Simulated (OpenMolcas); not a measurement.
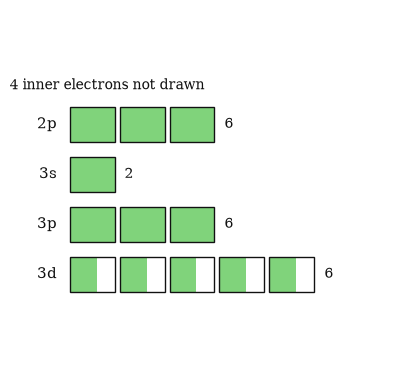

Figure 1. The outer shells of the leading configuration of the lowest level: a box for each of the 2l + 1 orbitals, shaded by the share of the shell that is filled, with the electron count at the right.

# Multiconfigurational calculation: Ni⁴⁺ (part 1 of 2)

System: Ni⁴⁺, among 5 point charges of −2.6 e at 1.85 Å, square pyramid (C4v), axial distortion 1.18, whose field is part of the energies.
Method: state-averaged CASSCF, active space 6 electrons in the shell 3d, basis ANO-RCC-VDZP, DKH2 scalar Hamiltonian, spin-orbit coupling by RASSI with atomic mean-field integrals (OpenMolcas).

**Summary**

```tsv
quantity	value
outcome	converged
energy of the lowest spin-free term	−1529.46172 hartree
energy of the lowest spin-orbit level	−1529.46403 hartree
largest spread among components of a term	0.0 cm⁻¹
hardware	1 thread of Arm Neoverse V2, 112 GiB of memory available, shared host
wall time	22 s
```

**Notes**

Without dynamic correlation the splittings between terms come out too large, often by 20 to 50 %. Limits: point charges lack covalency, field too small at true ligand charges; small active space favours high spin, ground spin may be wrong.

**Input file**
```
&GATEWAY
Coord
1

Ni 0.0 0.0 0.0
Basis=ANO-RCC-VDZP
Group=NoSym
NoMove
AngMom=0.0 0.0 0.0
AMFI
XField
5 Angstrom 0
1.850000 0.000000 0.000000 -2.600000
0.000000 1.850000 0.000000 -2.600000
-1.850000 0.000000 0.000000 -2.600000
0.000000 -1.850000 0.000000 -2.600000
0.000000 0.000000 2.183000 -2.600000
&SEWARD
&RASSCF
FileOrb=start.orb
Symmetry=1
Spin=5
nActEl=6 0 0
Inactive=9
Ras2=5
CIRoot=5 5 1
SDav=5
CIMx=300
Iter=120 100
PrWF=0.3
OrbListing=Nothing
MaxOrb=0
>>> COPY $Project.JobIph JOB001
&RASSCF
FileOrb=start.orb
Symmetry=1
Spin=3
nActEl=6 0 0
Inactive=9
Ras2=5
CIRoot=45 45 1
SDav=45
CIMx=300
Iter=120 100
PrWF=0.3
OrbListing=Nothing
MaxOrb=0
>>> COPY $Project.JobIph JOB002
&RASSCF
FileOrb=start.orb
Symmetry=1
Spin=1
nActEl=6 0 0
Inactive=9
Ras2=5
CIRoot=50 50 1
SDav=50
CIMx=300
Iter=120 100
PrWF=0.3
OrbListing=Nothing
MaxOrb=0
>>> COPY $Project.JobIph JOB003
&RASSI
NrOfJobIphs=3 5 45 50
1 2 3 4 5
1 2 3 4 5 6 7 8 9 10 11 12 13 14 15 16 17 18 19 20 21 22 23 24 25 26 27
28 29 30 31 32 33 34 35 36 37 38 39 40 41 42 43 44 45
1 2 3 4 5 6 7 8 9 10 11 12 13 14 15 16 17 18 19 20 21 22 23 24 25 26 27
28 29 30 31 32 33 34 35 36 37 38 39 40 41 42 43 44 45 46 47 48 49 50
IphNames
JOB001
JOB002
JOB003
EJob
SpinOrbit
DIPRint=1.0
SOCoupling=1000.0
Subsets=2
Property=9
'ANGMOM' 1 'ANGMOM' 2 'ANGMOM' 3 'MLTPL  1' 1 'MLTPL  1' 2 'MLTPL  1' 3
'AMFI' 1 'AMFI' 2 'AMFI' 3
SOProperty=3
'ANGMOM' 1 'ANGMOM' 2 'ANGMOM' 3
```

The file start.orb holds starting orbitals from an earlier step. A driver script formed the levels outside the program, from RASSI's spin-orbit matrix and the active-space energies, averaged over the components of each term or state.

Run as:
```bash
OMP_NUM_THREADS=1 MOLCAS_MEM=1689 MOLCAS_PROJECT=a pymolcas a.inp > a.log  # once for each step of the input, in one work folder
```

**Output (extracts)**
```
--- SEWARD ---
Basis set label: NI.ANO-RCC...5S4P2D1F.

      Electronic valence basis set:
      ------------------
      Associated Effective Charge  28.000000 au
      Associated Actual Charge     28.000000 au
      Nuclear Model: Point charge

      Shell  nPrim  nBasis  Cartesian Spherical Contaminant
         s      21       5        X
         p      15       4        X
         d      10       2                 X
         f       6       1                 X
                  Relativistic Douglas-Kroll-Hess integrals:
                    - DKH order of Hamiltonian: 2
                    - DKH order of Properties : 0
                  Atomic mean-field integrals
--- RASSCF ---
Wave function specifications:
      -----------------------------

      Number of closed shell electrons          18
      Number of electrons in active shells       6
      Max number of holes in RAS1 space          0
      Max nr of electrons in RAS3 space          0
      Number of inactive orbitals                9
      Number of active orbitals                  5
      Number of secondary orbitals              20
      Spin quantum number                      2.0
      State symmetry                             1
Orbital specifications:
      -----------------------

      Symmetry species                           1
                                                 a
      Frozen orbitals                            0
      Inactive orbitals                          9
      Active orbitals                            5
      RAS1 orbitals                              0
      RAS2 orbitals                              5
      RAS3 orbitals                              0
      Secondary orbitals                        20
      Deleted orbitals                           0
      Number of basis functions                 34
      Number of CSFs                             5
      Number of root(s) required                 5
      Iter CI   SX   CI       RASSCF       Energy    max ROT     max BLB   max BLB  Level Ln srch  Step   QN
          iter iter root      energy       change     param      element    value   shift minimum  type update
 Nr of preliminary CI iterations:   1
      Total energies have been shifted. Add                -1000.00 au
        1   1    8    0  -528.53909452    0.00E+00   2.19E-01*  14  27 1  9.41E-01*  0.00   0.00    SX    NO
        2   1    8    0  -529.39033312   -8.51E-01* -4.46E-02    9  22 1  4.14E-01*  0.07   0.00    SX    NO
        3   1    8    0  -529.42915346   -3.88E-02*  3.36E-02    8  21 1 -1.00E-01*  0.00   0.00    SX    NO
        4   1    8    0  -529.43632515   -7.17E-03* -1.97E-02    9  22 1  7.76E-02*  0.00   0.00    SX    NO
        5   1    8    0  -529.43865735   -2.33E-03* -7.42E-03    8  21 1 -4.51E-02*  0.00   0.61    QN   YES
        6   1    6    0  -529.44019829   -1.54E-03* -4.37E-04    7  20 1 -1.67E-03*  0.00   1.05    QN   YES
        7   1    6    0  -529.44020177   -3.48E-06*  1.71E-04   12  16 1  1.12E-04*  0.00   0.98    QN   YES
        8   1    5    0  -529.44020179   -1.46E-08*  5.68E-05   12  16 1 -5.53E-05   0.00   0.69    QN   YES
        9   1    4    0  -529.44020179   -4.41E-09  -1.17E-06    9  12 1  2.77E-06   0.00   1.01    QN   YES
      Convergence after  9 iterations
       10   1    4    0  -529.44020179   -8.87E-12  -1.17E-06   12  31 1 -6.00E-07   0.00   1.01    QN   YES
      Natural orbitals and occupation numbers for root  1
      sym 1:   1.000000   1.000000   2.000000   1.000000   1.000000
      Natural orbitals and occupation numbers for root  2
      sym 1:   1.000000   2.000000   1.000000   1.000000   1.000000
      Natural orbitals and occupation numbers for root  3
      sym 1:   2.000000   1.000000   1.000000   1.000000   1.000000
::    RASSCF root number  1 Total energy:  -1529.46172011
::    RASSCF root number  2 Total energy:  -1529.45553396
::    RASSCF root number  3 Total energy:  -1529.45553396
::    RASSCF root number  4 Total energy:  -1529.42335239
::    RASSCF root number  5 Total energy:  -1529.40486854
--- RASSCF ---
Wave function specifications:
      -----------------------------

      Number of closed shell electrons          18
      Number of electrons in active shells       6
      Max number of holes in RAS1 space          0
      Max nr of electrons in RAS3 space          0
      Number of inactive orbitals                9
      Number of active orbitals                  5
      Number of secondary orbitals              20
      Spin quantum number                      1.0
      State symmetry                             1
Orbital specifications:
      -----------------------

      Symmetry species                           1
                                                 a
      Frozen orbitals                            0
      Inactive orbitals                          9
      Active orbitals                            5
      RAS1 orbitals                              0
      RAS2 orbitals                              5
      RAS3 orbitals                              0
      Secondary orbitals                        20
      Deleted orbitals                           0
      Number of basis functions                 34
      Number of CSFs                            45
      Number of root(s) required                45
      Iter CI   SX   CI       RASSCF       Energy    max ROT     max BLB   max BLB  Level Ln srch  Step   QN
          iter iter root      energy       change     param      element    value   shift minimum  type update
 Nr of preliminary CI iterations:   1
      Total energies have been shifted. Add                -1000.00 au
        1   1    8    0  -529.23741219    0.00E+00   8.44E-03   14  27 1 -2.45E-02*  0.00   0.00    SX    NO
        2   1    8    0  -529.23805805   -6.46E-04*  3.41E-03    8  21 1 -1.99E-02*  0.00   0.00    SX    NO
        3   1    7    0  -529.23818636   -1.28E-04* -2.35E-03    8  21 1  1.00E-02*  0.00   0.00    SX    NO
        4   1    7    0  -529.23823405   -4.77E-05* -1.45E-03    7  22 1 -6.58E-03*  0.00   0.00    SX    NO
        5   1    7    0  -529.23825295   -1.89E-05*  5.58E-04    7  22 1  4.09E-03*  0.00   0.61    QN   YES
        6   1    4    0  -529.23826520   -1.22E-05* -7.00E-06    9  20 1  9.15E-06   0.00   1.00    QN   YES
        7   1    4    0  -529.23826520   -1.17E-10  -2.45E-06   12  16 1 -2.11E-06   0.00   0.80    QN   YES
      Convergence after  7 iterations
        8   1    4    0  -529.23826520   -1.16E-11  -2.45E-06    7  22 1 -2.91E-07   0.00   0.80    QN   YES
      Natural orbitals and occupation numbers for root  1
      sym 1:   1.840371   1.044656   0.999105   1.807613   0.308256
      Natural orbitals and occupation numbers for root  2
      sym 1:   1.044656   1.807613   1.840371   0.999105   0.308256
      Natural orbitals and occupation numbers for root  3
      sym 1:   1.000061   1.000061   1.915564   1.791837   0.292476
::    RASSCF root number  1 Total energy:  -1529.32756348
::    RASSCF root number  2 Total energy:  -1529.32756348
::    RASSCF root number  3 Total energy:  -1529.32666622
::    RASSCF root number  4 Total energy:  -1529.32415499
::    RASSCF root number  5 Total energy:  -1529.32178662
::    RASSCF root number  6 Total energy:  -1529.32178662
::    RASSCF root number  7 Total energy:  -1529.31945093
::    RASSCF root number  8 Total energy:  -1529.31504475
::    RASSCF root number  9 Total energy:  -1529.31292571
::    RASSCF root number 10 Total energy:  -1529.31292571
::    RASSCF root number 11 Total energy:  -1529.31247360
::    RASSCF root number 12 Total energy:  -1529.30324989
::    RASSCF root number 13 Total energy:  -1529.30324989
::    RASSCF root number 14 Total energy:  -1529.30291092
::    RASSCF root number 15 Total energy:  -1529.29931788
::    RASSCF root number 16 Total energy:  -1529.29572359
::    RASSCF root number 17 Total energy:  -1529.29503856
::    RASSCF root number 18 Total energy:  -1529.29503856
::    RASSCF root number 19 Total energy:  -1529.28511545
::    RASSCF root number 20 Total energy:  -1529.28511545
::    RASSCF root number 21 Total energy:  -1529.28280813
::    RASSCF root number 22 Total energy:  -1529.28142738
::    RASSCF root number 23 Total energy:  -1529.27208991
::    RASSCF root number 24 Total energy:  -1529.27208991
::    RASSCF root number 25 Total energy:  -1529.27130880
::    RASSCF root number 26 Total energy:  -1529.26003627
::    RASSCF root number 27 Total energy:  -1529.25976258
::    RASSCF root number 28 Total energy:  -1529.25976258
::    RASSCF root number 29 Total energy:  -1529.25809704
::    RASSCF root number 30 Total energy:  -1529.25749791
--- RASSCF ---
Wave function specifications:
      -----------------------------

      Number of closed shell electrons          18
      Number of electrons in active shells       6
      Max number of holes in RAS1 space          0
      Max nr of electrons in RAS3 space          0
      Number of inactive orbitals                9
      Number of active orbitals                  5
      Number of secondary orbitals              20
      Spin quantum number                      0.0
      State symmetry                             1
Orbital specifications:
      -----------------------

      Symmetry species                           1
                                                 a
      Frozen orbitals                            0
      Inactive orbitals                          9
      Active orbitals                            5
      RAS1 orbitals                              0
      RAS2 orbitals                              5
      RAS3 orbitals                              0
      Secondary orbitals                        20
      Deleted orbitals                           0
      Number of basis functions                 34
      Number of CSFs                            50
      Number of root(s) required                50
      Iter CI   SX   CI       RASSCF       Energy    max ROT     max BLB   max BLB  Level Ln srch  Step   QN
          iter iter root      energy       change     param      element    value   shift minimum  type update
 Nr of preliminary CI iterations:   1
      Total energies have been shifted. Add                -1000.00 au
        1   1    7    0  -529.13772340    0.00E+00   4.20E-03   14  27 1 -1.22E-02*  0.00   0.00    SX    NO
        2   1    7    0  -529.13788462   -1.61E-04*  1.68E-03    7  22 1 -9.98E-03*  0.00   0.00    SX    NO
        3   1    7    0  -529.13791666   -3.20E-05*  1.17E-03    7  22 1  5.03E-03*  0.00   0.00    SX    NO
        4   1    7    0  -529.13792871   -1.21E-05* -7.19E-04    7  22 1 -3.32E-03*  0.00   0.00    SX    NO
        5   1    7    0  -529.13793349   -4.78E-06* -2.78E-04    7  22 1  2.07E-03*  0.00   0.61    QN   YES
        6   1    3    0  -529.13793661   -3.12E-06* -1.33E-06   14  27 1 -1.99E-06   0.00   1.00    QN   YES
        7   1    3    0  -529.13793661   -6.82E-12  -4.23E-07   12  16 1 -3.49E-07   0.00   0.77    QN   YES
      Convergence after  7 iterations
        8   1    3    0  -529.13793661   -6.82E-13  -4.23E-07    7  22 1 -7.85E-08   0.00   0.77    QN   YES
      Natural orbitals and occupation numbers for root  1
      sym 1:   1.005899   1.971194   1.397929   1.005899   0.619079
      Natural orbitals and occupation numbers for root  2
      sym 1:   1.001399   1.987054   1.279943   1.001399   0.730206
      Natural orbitals and occupation numbers for root  3
      sym 1:   1.739429   1.009003   1.612555   1.235678   0.403335
::    RASSCF root number  1 Total energy:  -1529.26672787
::    RASSCF root number  2 Total energy:  -1529.26606973
::    RASSCF root number  3 Total energy:  -1529.26265123
::    RASSCF root number  4 Total energy:  -1529.26265123
::    RASSCF root number  5 Total energy:  -1529.26161112
::    RASSCF root number  6 Total energy:  -1529.25165932
::    RASSCF root number  7 Total energy:  -1529.25086882
::    RASSCF root number  8 Total energy:  -1529.25086882
::    RASSCF root number  9 Total energy:  -1529.24893591
::    RASSCF root number 10 Total energy:  -1529.24739597
::    RASSCF root number 11 Total energy:  -1529.24593546
::    RASSCF root number 12 Total energy:  -1529.24593546
::    RASSCF root number 13 Total energy:  -1529.24523065
::    RASSCF root number 14 Total energy:  -1529.22743686
::    RASSCF root number 15 Total energy:  -1529.22689656
::    RASSCF root number 16 Total energy:  -1529.22689656
::    RASSCF root number 17 Total energy:  -1529.22675304
::    RASSCF root number 18 Total energy:  -1529.22276772
::    RASSCF root number 19 Total energy:  -1529.22222055
::    RASSCF root number 20 Total energy:  -1529.22222055
::    RASSCF root number 21 Total energy:  -1529.22207660
::    RASSCF root number 22 Total energy:  -1529.22194607
::    RASSCF root number 23 Total energy:  -1529.21101403
::    RASSCF root number 24 Total energy:  -1529.20624361
::    RASSCF root number 25 Total energy:  -1529.19504150
::    RASSCF root number 26 Total energy:  -1529.17859107
::    RASSCF root number 27 Total energy:  -1529.17859107
::    RASSCF root number 28 Total energy:  -1529.17145133
::    RASSCF root number 29 Total energy:  -1529.17145133
::    RASSCF root number 30 Total energy:  -1529.15081567
```

(Continued in part 2.)
